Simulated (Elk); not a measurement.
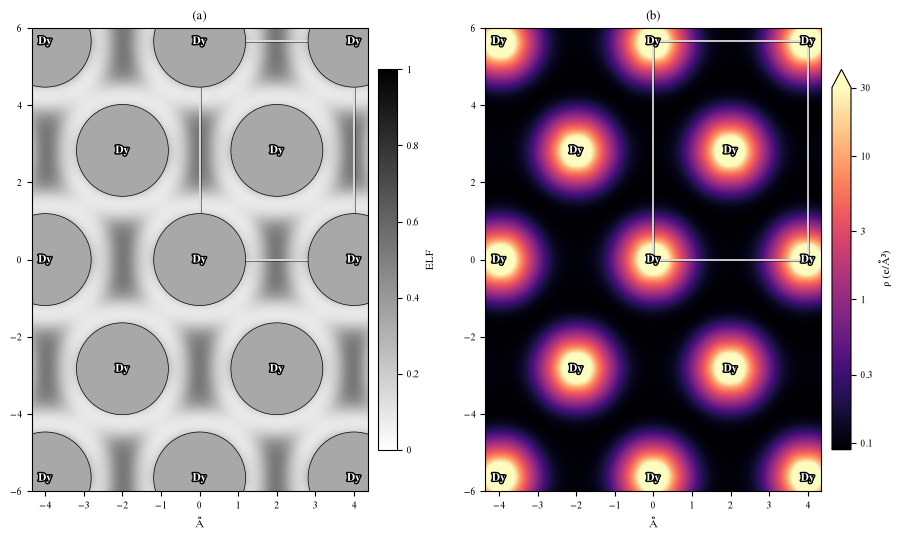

Dy. (a) ELF; (b) electron density on the (11̄0) plane of the conventional cell. Grey discs cover the atomic cores in the ELF map.

Space group Im-3m; a structure from a database of computed crystals, not necessarily the ambient phase; the SCF solution may not be the lowest one; no Hubbard U on the f states and no spin–orbit coupling; spin-polarised.

The calculation used Kohn-Sham DFT of a periodic cell, PBE, APW+lo converged (Elk 11.2.3 (patched build)).

**Read the bonding off the picture.**

The plane passes through Dy nuclei.
Dy–Dy (3.46 Å): the density is about 0.09 e/Å³ at the midpoint; the ELF is about 0.10 at the midpoint (no shared electron pair shows on this line).
Between the atoms the lowest density in this plane is 0.09 e/Å³.

Timing: the PBE single point behind this took 66 s of wall time on 4 threads of Arm Neoverse V1. Launch command: `OMP_NUM_THREADS=4 elk`. The host was shared with other jobs, which can slow a run.
